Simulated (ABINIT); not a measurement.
# A GW chain in ABINIT: RbCl (Pm-3m), part 2 of 3

Wanted: ground state, empty states, screening and self-energy for RbCl (Pm-3m).

ABINIT 10.8.3; LDA and many-body steps on it, plane waves. Known limits of the many-body steps: not at the basis limit; no spin-orbit coupling; coarse k mesh.

So far. Step 2 (Ground state): The gap is indirect, with the least direct gap 0.10 eV higher.

**3. Bands along the symmetry lines**

Level of this step: DFT, LDA, plane waves, norm-conserving pseudopotentials (ABINIT).

Levels along a band path, at the cheap level, show where the edges lie and whether the meshes to come will hold them.

Input file run.abi:

```
acell 3*1.0 Angstrom
rprim 
  3.935970510000 0.000000000000 0.000000000000
  0.000000000000 3.935970510000 0.000000000000
  0.000000000000 0.000000000000 3.935970510000
ntypat 2
znucl 37 17
natom 2
typat 1 2
xred 
  0.000000000000 0.000000000000 0.000000000000
  0.500000000000 0.500000000000 0.500000000000
pp_dirpath "pseudos"
pseudos "Rb.upf, Cl.upf"
ecut 24
iscf -2
irdden 1
kptopt 0
nkpt 50
kpt 
  0.00000000 0.00000000 0.00000000
  0.00000000 0.06250000 0.00000000
  0.00000000 0.12500000 0.00000000
  0.00000000 0.18750000 0.00000000
  0.00000000 0.25000000 0.00000000
  0.00000000 0.31250000 0.00000000
  0.00000000 0.37500000 0.00000000
  0.00000000 0.43750000 0.00000000
  0.00000000 0.50000000 0.00000000
  0.06250000 0.50000000 0.00000000
  0.12500000 0.50000000 0.00000000
  0.18750000 0.50000000 0.00000000
  0.25000000 0.50000000 0.00000000
  0.31250000 0.50000000 0.00000000
  0.37500000 0.50000000 0.00000000
  0.43750000 0.50000000 0.00000000
  0.50000000 0.50000000 0.00000000
  0.43750000 0.43750000 0.00000000
  0.37500000 0.37500000 0.00000000
  0.31250000 0.31250000 0.00000000
  0.25000000 0.25000000 0.00000000
  0.18750000 0.18750000 0.00000000
  0.12500000 0.12500000 0.00000000
  0.06250000 0.06250000 0.00000000
  0.00000000 0.00000000 0.00000000
  0.06250000 0.06250000 0.06250000
  0.12500000 0.12500000 0.12500000
  0.18750000 0.18750000 0.18750000
  0.25000000 0.25000000 0.25000000
  0.31250000 0.31250000 0.31250000
  0.37500000 0.37500000 0.37500000
  0.43750000 0.43750000 0.43750000
  0.50000000 0.50000000 0.50000000
  0.43750000 0.50000000 0.43750000
  0.37500000 0.50000000 0.37500000
  0.31250000 0.50000000 0.31250000
  0.25000000 0.50000000 0.25000000
  0.18750000 0.50000000 0.18750000
  0.12500000 0.50000000 0.12500000
  0.06250000 0.50000000 0.06250000
  0.00000000 0.50000000 0.00000000
  0.50000000 0.50000000 0.50000000
  0.50000000 0.50000000 0.43750000
  0.50000000 0.50000000 0.37500000
  0.50000000 0.50000000 0.31250000
  0.50000000 0.50000000 0.25000000
  0.50000000 0.50000000 0.18750000
  0.50000000 0.50000000 0.12500000
  0.50000000 0.50000000 0.06250000
  0.50000000 0.50000000 0.00000000
istwfk *1
nband 15
nbdbuf 2
tolwfr 1e-08
nstep 40
prtwf 0
prtvol 0
indata_prefix "in"
outdata_prefix "out"
tmpdata_prefix "tmp"
```

Launch:

```console
$ OMP_NUM_THREADS=1 mpirun -n 4 abinit run.abi > log
```

Numbers of over 12 decimals in the logs are rounded to 6 here.

The program printed:

```text
.Version 10.8.3 of ABINIT. v10.8.2 released Aug 2026.

 Symmetries : space group Pm -3 m (#221); Bravais cP (primitive cubic)
[... echo of the input left out ...]
== DATASET  1 ==================================================================
-   mpi_nproc: 4, omp_nthreads: 1 (-1 if OMP is not activated)

--- !DatasetInfo
iteration_state: {dtset: 1, }
dimensions: {natom: 2, nkpt: 50, mband: 15, nsppol: 1, nspinor: 1, nspden: 1, mpw: 2360, }
cutoff_energies: {ecut:  24.0, pawecutdg:  -1.0, }
electrons: {nelect:   1.60000000E+01, charge:   0.00000000E+00, occopt:   1.00000000E+00, tsmear:   1.00000000E-02, }

 Real(R)+Recip(G) space primitive vectors, cartesian coordinates (Bohr,Bohr^-1):
 R(1)=  7.4379063  0.0000000  0.0000000  G(1)=  0.1344464  0.0000000  0.0000000
 R(2)=  0.0000000  7.4379063  0.0000000  G(2)=  0.0000000  0.1344464  0.0000000
 R(3)=  0.0000000  0.0000000  7.4379063  G(3)=  0.0000000  0.0000000  0.1344464
 Unit cell volume ucvol=  4.1148320E+02 bohr^3
 Angles (23,13,12)=  9.00000000E+01  9.00000000E+01  9.00000000E+01 degrees

 getcut: wavevector=  0.0000  0.0000  0.0000  ngfft=  36  36  36
         ecut(hartree)=     24.000   => boxcut(ratio)=   2.19473

--- Pseudopotential description ------------------------------------------------
- Rb Generated using ONCVPSP code by D. R. Hamann
- 37.00000   9.00000  180309                  znucl, zion, pspdat
12 -1012 2 -1 2226                            pspcod,pspxc,lmax,lloc,mmax
     nproj     2     2     2
  pspatm : epsatm=   34.43095479
         --- l  ekb(1:nproj) -->
             0    9.016699   -0.508289
             1    3.217695   -0.387021
             2    1.152608   -1.054299
 pspatm: atomic psp has been read  and splines computed

- Cl Generated using ONCVPSP code by D. R. Hamann
- 17.00000   7.00000  180309                  znucl, zion, pspdat
12 -1012 2 -1 1016                            pspcod,pspxc,lmax,lloc,mmax
     nproj     2     2     2
  pspatm : epsatm=    8.88507506
         --- l  ekb(1:nproj) -->
[...]
pspatm: atomic psp has been read  and splines computed

--------------------------------------------------------------------------------

================================================================================
 prteigrs : about to open file out_EIG
 Non-SCF case, kpt    1 (  0.00000  0.00000  0.00000), residuals and eigenvalues=
  3.44E-09  5.44E-09  3.95E-09  4.96E-09  6.76E-09  2.91E-09  8.15E-09  8.79E-09
  3.43E-09  5.16E-09  9.38E-09  7.12E-09  3.26E-09  8.21E-08  1.48E-07
 -9.1673E-01 -4.6998E-01 -3.2537E-01 -3.2537E-01 -3.2537E-01 -2.0484E-02
 -2.0484E-02 -2.0484E-02  1.4930E-01  2.0090E-01  2.0090E-01  3.8104E-01
[...]
Non-SCF case, kpt    2 (  0.00000  0.06250  0.00000), residuals and eigenvalues=
  9.84E-09  3.99E-09  4.21E-09  5.34E-09  8.85E-09  4.30E-09  2.94E-09  6.48E-09
[...]
7.55E-09  5.11E-09  5.16E-09  5.74E-09  9.93E-09  3.98E-09  2.48E-09  4.26E-09
  7.19E-09  5.72E-09  8.39E-09  5.79E-09  3.99E-09  9.96E-09  4.59E-06
[...]
Non-SCF case, kpt   49 (  0.50000  0.50000  0.06250), residuals and eigenvalues=
[...]
Non-SCF case, kpt   50 (  0.50000  0.50000  0.00000), residuals and eigenvalues=
[...]
-9.1412E-01 -4.6255E-01 -3.4285E-01 -3.4285E-01 -3.2074E-01 -4.8681E-02
 -4.8681E-02 -1.6934E-02  1.9759E-01  2.2701E-01  3.0052E-01  3.0052E-01
[...]
--- !ResultsGS
iteration_state: {dtset: 1, }
comment   : Summary of ground state results
lattice_vectors:
- [  7.4379063,   0.0000000,   0.0000000, ]
- [  0.0000000,   7.4379063,   0.0000000, ]
- [  0.0000000,   0.0000000,   7.4379063, ]
lattice_lengths: [   7.43791,    7.43791,    7.43791, ]
lattice_angles: [ 90.000,  90.000,  90.000, ] # degrees, (23, 13, 12)
lattice_volume:   4.1148320E+02
convergence: {deltae:  0.000E+00, res2:  0.000E+00, residm:  9.989E-09, diffor:  0.000E+00, }
etotal    :  -4.36502463E+01
entropy   :   0.00000000E+00
fermie    :  -1.69342842E-02
cartesian_stress_tensor: null
pressure_GPa: null
xred      :
- [  0.0000E+00,   0.0000E+00,   0.0000E+00, Rb]
- [  5.0000E-01,   5.0000E-01,   5.0000E-01, Cl]
cartesian_forces: null
force_length_stats: {min: null, max: null, mean: null, }

 Integrated electronic density in atomic spheres:
 ------------------------------------------------
 Atom  Sphere_radius  Integrated_density
[...]
================================================================================

 ----iterations are completed or convergence reached----

 Mean square residual over all n,k,spin=   59.655E-10; max=  99.891E-10
 reduced coordinates (array xred) for    2 atoms
       0.000000000000      0.000000000000      0.000000000000
       0.500000000000      0.500000000000      0.500000000000

 cartesian coordinates (angstrom) at end:
    1      0.000000     0.000000     0.000000
    2      1.967985     1.967985     1.967985
 length scales=  1.889726125908  1.889726125908  1.889726125908 bohr
              =  1.000000000000  1.000000000000  1.000000000000 angstroms
 prteigrs : about to open file out_EIG
 Eigenvalues (hartree) for nkpt=  50  k points:
 kpt#   1, nband= 15, wtk=  1.00000, kpt=  0.0000  0.0000  0.0000 (reduced coord)
[...]
kpt#   2, nband= 15, wtk=  1.00000, kpt=  0.0000  0.0625  0.0000 (reduced coord)
[...]
kpt#   3, nband= 15, wtk=  1.00000, kpt=  0.0000  0.1250  0.0000 (reduced coord)
[...]
kpt#  49, nband= 15, wtk=  1.00000, kpt=  0.5000  0.5000  0.0625 (reduced coord)
  -0.91407   -0.46239   -0.34267   -0.34267   -0.32144   -0.04926   -0.04926   -0.01919
   0.20100    0.23108    0.30048    0.30048    0.40083    0.40083    0.45974
 kpt#  50, nband= 15, wtk=  1.00000, kpt=  0.5000  0.5000  0.0000 (reduced coord)
  -0.91412   -0.46255   -0.34285   -0.34285   -0.32074   -0.04868   -0.04868   -0.01693
   0.19759    0.22701    0.30052    0.30052    0.40279    0.40279    0.45721

== END DATASET(S) ==============================================================
================================================================================

 -outvars: echo values of variables after computation  --------
            nband          15
             nkpt          50
          spgroup         221
 [... the other variables as echoed above ...]

 Calculation completed.
```

The job ended after 9 s (4 MPI ranks of Arm Neoverse V1, shared host; peak memory 0.26 GiB).

Numbers from this step:

```
gap                        : 4.523 eV
k of the valence top       : 0.5, 0.5, 0
k of the conduction bottom : 0, 0, 0
least direct gap           : 4.620 eV
```

The gap is 4.523 eV, as in the run before at this level.

Electronic bands along the path, in eV, zero at the top of the highest filled band; v1 is the highest filled band, c1 the lowest empty one:

| point | v4 | v3 | v2 | v1 | c1 | c2 | c3 | c4 |
| --- | --- | --- | --- | --- | --- | --- | --- | --- |
| Γ | -8.39 | -0.10 | -0.10 | -0.10 | 4.52 | 5.93 | 5.93 | 10.83 |
| X | -8.32 | -1.61 | -0.21 | -0.21 | 7.29 | 7.81 | 7.97 | 9.49 |
| M | -8.27 | -0.86 | -0.86 | 0.00 | 5.84 | 6.64 | 8.64 | 8.64 |
| Γ | -8.39 | -0.10 | -0.10 | -0.10 | 4.52 | 5.93 | 5.93 | 10.83 |
| R | -8.73 | -1.27 | -1.27 | -1.27 | 9.31 | 9.31 | 9.31 | 9.53 |
| X | -8.32 | -1.61 | -0.21 | -0.21 | 7.29 | 7.81 | 7.97 | 9.49 |
| jump to R | -8.73 | -1.27 | -1.27 | -1.27 | 9.31 | 9.31 | 9.31 | 9.53 |
| M | -8.27 | -0.86 | -0.86 | 0.00 | 5.84 | 6.64 | 8.64 | 8.64 |

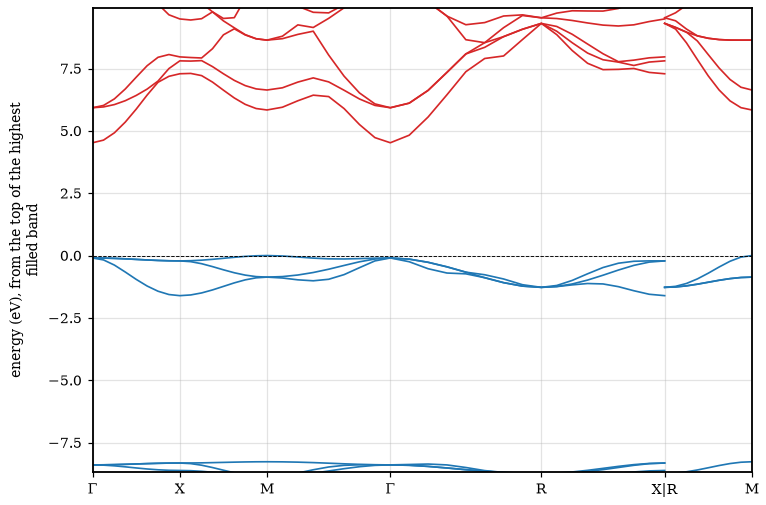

Electronic bands along the path; lines of filled and empty bands in two colours.

**4. Empty states on the mesh, 2×2×2 mesh, 37 bands**

The sums over transitions need many empty states on a uniform mesh; this step solves for them.

Input file run.abi:

```
acell 3*1.0 Angstrom
rprim 
  3.935970510000 0.000000000000 0.000000000000
  0.000000000000 3.935970510000 0.000000000000
  0.000000000000 0.000000000000 3.935970510000
ntypat 2
znucl 37 17
natom 2
typat 1 2
xred 
  0.000000000000 0.000000000000 0.000000000000
  0.500000000000 0.500000000000 0.500000000000
pp_dirpath "pseudos"
pseudos "Rb.upf, Cl.upf"
ecut 24
ngkpt 2 2 2
nshiftk 1
shiftk 0 0 0
kptopt 1
chksymbreak 0
iscf -2
irdden 1
istwfk *1
nband 37
nbdbuf 4
tolwfr 1e-09
nstep 60
prtvol 0
indata_prefix "in"
outdata_prefix "out"
tmpdata_prefix "tmp"
```

The program printed:

```text
.Version 10.8.3 of ABINIT. v10.8.2 released Aug 2026.

 Symmetries : space group Pm -3 m (#221); Bravais cP (primitive cubic)
[... echo of the input left out ...]
== DATASET  1 ==================================================================
-   mpi_nproc: 4, omp_nthreads: 1 (-1 if OMP is not activated)

--- !DatasetInfo
iteration_state: {dtset: 1, }
dimensions: {natom: 2, nkpt: 4, mband: 37, nsppol: 1, nspinor: 1, nspden: 1, mpw: 2360, }
cutoff_energies: {ecut:  24.0, pawecutdg:  -1.0, }
electrons: {nelect:   1.60000000E+01, charge:   0.00000000E+00, occopt:   1.00000000E+00, tsmear:   1.00000000E-02, }

 Real(R)+Recip(G) space primitive vectors, cartesian coordinates (Bohr,Bohr^-1):
 R(1)=  7.4379063  0.0000000  0.0000000  G(1)=  0.1344464  0.0000000  0.0000000
 R(2)=  0.0000000  7.4379063  0.0000000  G(2)=  0.0000000  0.1344464  0.0000000
 R(3)=  0.0000000  0.0000000  7.4379063  G(3)=  0.0000000  0.0000000  0.1344464
 Unit cell volume ucvol=  4.1148320E+02 bohr^3
 Angles (23,13,12)=  9.00000000E+01  9.00000000E+01  9.00000000E+01 degrees

 getcut: wavevector=  0.0000  0.0000  0.0000  ngfft=  36  36  36
         ecut(hartree)=     24.000   => boxcut(ratio)=   2.19473

--- Pseudopotential description ------------------------------------------------
- Rb Generated using ONCVPSP code by D. R. Hamann
- 37.00000   9.00000  180309                  znucl, zion, pspdat
12 -1012 2 -1 2226                            pspcod,pspxc,lmax,lloc,mmax
     nproj     2     2     2
  pspatm : epsatm=   34.43095479
         --- l  ekb(1:nproj) -->
             0    9.016699   -0.508289
             1    3.217695   -0.387021
             2    1.152608   -1.054299
 pspatm: atomic psp has been read  and splines computed

- Cl Generated using ONCVPSP code by D. R. Hamann
- 17.00000   7.00000  180309                  znucl, zion, pspdat
12 -1012 2 -1 1016                            pspcod,pspxc,lmax,lloc,mmax
     nproj     2     2     2
  pspatm : epsatm=    8.88507506
         --- l  ekb(1:nproj) -->
[...]
pspatm: atomic psp has been read  and splines computed

--------------------------------------------------------------------------------

================================================================================
 prteigrs : about to open file out_EIG
 Non-SCF case, kpt    1 (  0.00000  0.00000  0.00000), residuals and eigenvalues=
  9.14E-10  5.52E-10  7.89E-11  2.87E-10  5.32E-10  2.20E-10  7.61E-10  7.06E-10
  2.87E-10  2.10E-10  8.91E-10  2.04E-10  5.21E-10  8.26E-10  2.58E-10  5.71E-10
  2.14E-10  2.87E-10  5.66E-10  2.07E-10  6.74E-10  5.58E-10  2.10E-10  3.95E-10
[...]
7.42E-10  3.53E-09  2.30E-05  8.92E-05  2.12E-04
 -9.1673E-01 -4.6998E-01 -3.2537E-01 -3.2537E-01 -3.2537E-01 -2.0484E-02
 -2.0484E-02 -2.0484E-02  1.4930E-01  2.0090E-01  2.0090E-01  3.8104E-01
  3.8104E-01  3.8104E-01  4.8565E-01  4.8565E-01  5.6385E-01  5.6385E-01
  5.6385E-01  6.1827E-01  6.1827E-01  6.1827E-01  6.2022E-01  6.2022E-01
  6.2022E-01  7.9812E-01  8.7473E-01  9.5776E-01  9.5776E-01  9.8443E-01
  9.8443E-01  1.0357E+00  1.0357E+00  1.0357E+00  1.2290E+00  1.2293E+00
  1.2311E+00
 prteigrs : prtvol=0 or 1, do not print more k-points.

--- !ResultsGS
iteration_state: {dtset: 1, }
comment   : Summary of ground state results
lattice_vectors:
- [  7.4379063,   0.0000000,   0.0000000, ]
- [  0.0000000,   7.4379063,   0.0000000, ]
- [  0.0000000,   0.0000000,   7.4379063, ]
lattice_lengths: [   7.43791,    7.43791,    7.43791, ]
lattice_angles: [ 90.000,  90.000,  90.000, ] # degrees, (23, 13, 12)
lattice_volume:   4.1148320E+02
convergence: {deltae:  0.000E+00, res2:  0.000E+00, residm:  9.966E-10, diffor:  0.000E+00, }
etotal    :  -4.36502463E+01
entropy   :   0.00000000E+00
fermie    :  -1.69342842E-02
cartesian_stress_tensor: null
pressure_GPa: null
xred      :
- [  0.0000E+00,   0.0000E+00,   0.0000E+00, Rb]
- [  5.0000E-01,   5.0000E-01,   5.0000E-01, Cl]
cartesian_forces: null
force_length_stats: {min: null, max: null, mean: null, }

 Integrated electronic density in atomic spheres:
 ------------------------------------------------
 Atom  Sphere_radius  Integrated_density
[...]
================================================================================

 ----iterations are completed or convergence reached----

 Mean square residual over all n,k,spin=   50.846E-11; max=  99.657E-11
 reduced coordinates (array xred) for    2 atoms
       0.000000000000      0.000000000000      0.000000000000
       0.500000000000      0.500000000000      0.500000000000

 cartesian coordinates (angstrom) at end:
    1      0.000000     0.000000     0.000000
    2      1.967985     1.967985     1.967985
 length scales=  1.889726125908  1.889726125908  1.889726125908 bohr
              =  1.000000000000  1.000000000000  1.000000000000 angstroms
 prteigrs : about to open file out_EIG
 Eigenvalues (hartree) for nkpt=   4  k points:
 kpt#   1, nband= 37, wtk=  0.12500, kpt=  0.0000  0.0000  0.0000 (reduced coord)
[...]
0.56385    0.56385    0.56385    0.61827    0.61827    0.61827    0.62022    0.62022
   0.62022    0.79812    0.87473    0.95776    0.95776    0.98443    0.98443    1.03566
   1.03566    1.03566    1.22901    1.22927    1.23105
 prteigrs : prtvol=0 or 1, do not print more k-points.

== END DATASET(S) ==============================================================
================================================================================

 -outvars: echo values of variables after computation  --------
            nband          37
             nkpt           4
          spgroup         221
 [... the other variables as echoed above ...]

 Calculation completed.
```

It took 4.2 s on 4 MPI ranks; peak memory 0.24 GiB; 16 s of CPU time.

This step gave:

```
gap                                                           : 4.523 eV
k of the valence top                                          : 0.5, 0.5, 0
k of the conduction bottom                                    : 0, 0, 0
least direct gap                                              : 4.620 eV
k points computed                                             : 4
lowest point of the top converged band, above the valence top : 27.69 eV
```

On this mesh the gap is 4.523 eV.

**5. Screening, 2×2×2 mesh, 33 bands, screening to 87.1 eV**

The RPA dielectric matrix is built and inverted for each q.

This step: RPA screening on LDA, plane waves, norm-conserving pseudopotentials.

Edit run.abi of step 4 so:

```diff
@@ -20,10 +20,11 @@
 chksymbreak 0
-iscf -2
-irdden 1
 istwfk *1
-nband 37
-nbdbuf 4
-tolwfr 1e-09
-nstep 60
-prtvol 0
+occopt 1
+irdwfk 1
+optdriver 3
+nband 33
+ecuteps 3.2
+inclvkb 2
+awtr 1
+symchi 1
 indata_prefix "in"
```

The program printed:

```text
.Version 10.8.3 of ABINIT. v10.8.2 released Aug 2026.

 Symmetries : space group Pm -3 m (#221); Bravais cP (primitive cubic)
[... echo of the input left out ...]
== DATASET  1 ==================================================================
-   mpi_nproc: 4, omp_nthreads: 1 (-1 if OMP is not activated)

--- !DatasetInfo
iteration_state: {dtset: 1, }
dimensions: {natom: 2, nkpt: 4, mband: 33, nsppol: 1, nspinor: 1, nspden: 1, mpw: 2360, }
cutoff_energies: {ecut:  24.0, pawecutdg:  -1.0, }
electrons: {nelect:   1.60000000E+01, charge:   0.00000000E+00, occopt:   1.00000000E+00, tsmear:   1.00000000E-02, }

 SCREENING: Calculation of the susceptibility and dielectric matrices

 Based on a program developped by R.W. Godby, V. Olevano, G. Onida, and L. Reining.
 Incorporated in ABINIT by V. Olevano, G.-M. Rignanese, and M. Torrent.
.Using double precision arithmetic ; gwpc =  8

[... cell and pseudopotentials left out ...]
--------------------------------------------------------------------------------

 ==== K-mesh for the wavefunctions ====
 Number of points in the irreducible wedge :     4
[... list of points left out ...]
 Together with 48 symmetry operations and time-reversal symmetry
 yields     8 points in the full Brillouin Zone.

 ==== Q-mesh for the screening function ====
 Number of points in the irreducible wedge :     4
[... list of points left out ...]
 Together with 48 symmetry operations and time-reversal symmetry
 yields     8 points in the full Brillouin Zone.

 setmesh: FFT mesh size selected  =    24x   24x   24
          total number of points  =        13824

 vcoul_init : cutoff-mode = AUXILIARY_FUNCTION
 q-points for optical limit:   1
     1)      0.000010    0.000020    0.000030

- screening: taking advantage of time-reversal symmetry
- Maximum band index for partially occupied states nbvw = 8
- Remaining bands to be divided among processors   nbcw = 25
- Number of bands treated by each node ~6

 Number of electrons calculated from density =   16.0000; Expected =   16.0000
 average of density, n =  0.038884
 r_s =    1.8311
 omega_plasma =   19.0213 [eV]

 calculating chi0 at frequencies [eV] :
  1    0.000000E+00    0.000000E+00
  2    0.000000E+00    1.902127E+01

--------------------------------------------------------------------------------
  q-point number  1        q = ( 0.000000, 0.000000, 0.000000) [r.l.u.]
--------------------------------------------------------------------------------
[... chi0 elements left out ...]
 For q-point:  0.000010 0.000020 0.000030
  dielectric constant =   3.1296
  dielectric constant without local fields =   3.6157

  Average fulfillment of the sum rule on Im[epsilon] for q-point    1 :     48.22  [%]
[... wings left out ...]
  q-point number  2        q = ( 0.500000, 0.000000, 0.000000) [r.l.u.]
--------------------------------------------------------------------------------
[... chi0 elements left out ...]
  Average fulfillment of the sum rule on Im[epsilon] for q-point    2 :     64.66  [%]

 [... 2 further q-points ...]
```

Run time: 2.7 s. Hardware: 4 MPI ranks; peak memory 0.09 GiB; 10 s of CPU time.

Numbers from this step:

```yaml
eps_infinity_with_local_fields_on_this_mesh_along_the_program_s_q_direction: 3.130
the_same_without_local_fields: 3.616
plasma_frequency: 19.02 eV
plane_waves_in_the_screening_matrix: 93
```

Local fields lower ε∞ by 13 %. On a Γ-centred mesh this coarse the value itself is usually too large, while a short band sum pulls it down.

[end of part 2 of 3]

[Paths, hosts, dates, memory and timing lines, banners, echoed tables and standing remarks are left out of the program output.]

[Logs are printed without paths, hosts, clocks, repeated set-up lines and the standing remarks that a program may print on its own settings, such as how far it seeks lower states.]

[Runs of the session that timed out or met a known fault of the program may be left out.]

[Hosts, paths, dates, database ids (printed as entryN), source tags and the programs' standing remarks are cut or masked in the printed files.]

[G0W0 gaps are taken among the corrected bands and points alone; a level outside them can change the order at an edge.]

[Where the unnamed code stands beside ABINIT at settings called matched, ABINIT's density can come from a denser mesh and the files from another edition; pairs whose starting gaps differed by over 0.03 eV were left out, so agreement reads better than it is.]
